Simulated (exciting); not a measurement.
# The Lu L₃ absorption edge of RbLuS₂ from the Bethe–Salpeter equation

RbLuS₂ in the trigonal space group R3̄m, with a = 3.991 Å and c = 22.838 Å. The absorbing Lu atom has six S at 2.72 Å as nearest neighbours. The all-electron program exciting solved the Bethe–Salpeter equation for the Lu L₃ edge on LDA bands, with 46 empty bands on 3 × 3 × 3 k-points and a Lorentzian half width of 2.34 eV. The legend names which part of the interaction between the excited electron and the core hole is kept.

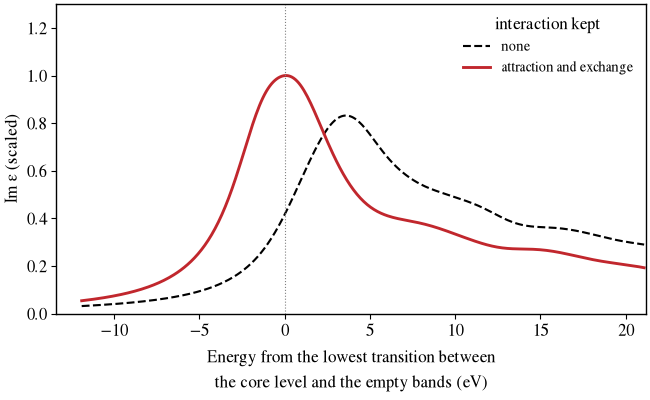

In the range drawn the curve without any interaction is highest at 3.6 eV, the one with the full interaction at 0.1 eV. Of the absorption drawn, the part below 3 eV rises from 28 to 54 %: the attraction between the electron and the hole moves weight down. The first bright line lies 1.4 eV below the plot's zero: there the electron is bound to the core hole, though the broadening merges the line with its neighbours. On 27 k-points such energies aren't converged. With 27 k-points the small features at higher energy aren't all real. Absolute edge energies aren't given, since Kohn–Sham levels miss them by far.

Values given without a source come from calculations.

Wall times in the study that this comes from, which may hold more runs than are used here (exciting, LDA, LAPW, RbLuS2, 4 atoms, k-mesh 3×3×3), on shared hosts:

| run | empty bands | hardware | runs | wall time |
| --- | --- | --- | --- | --- |
| SCF | – | 4 MPI ranks of Arm Neoverse V1 | 2 | 44 to 45 s each |
| core-level BSE | 46 | 4 MPI ranks of Arm Neoverse V1 | 1 | 24 min |
| independent-particle core spectrum, from stored matrix elements | 46 | 4 threads of Arm Neoverse V1 | 1 | 3 s |

Each time is that of one step. Some steps read the files of earlier runs, which need not all be listed here.
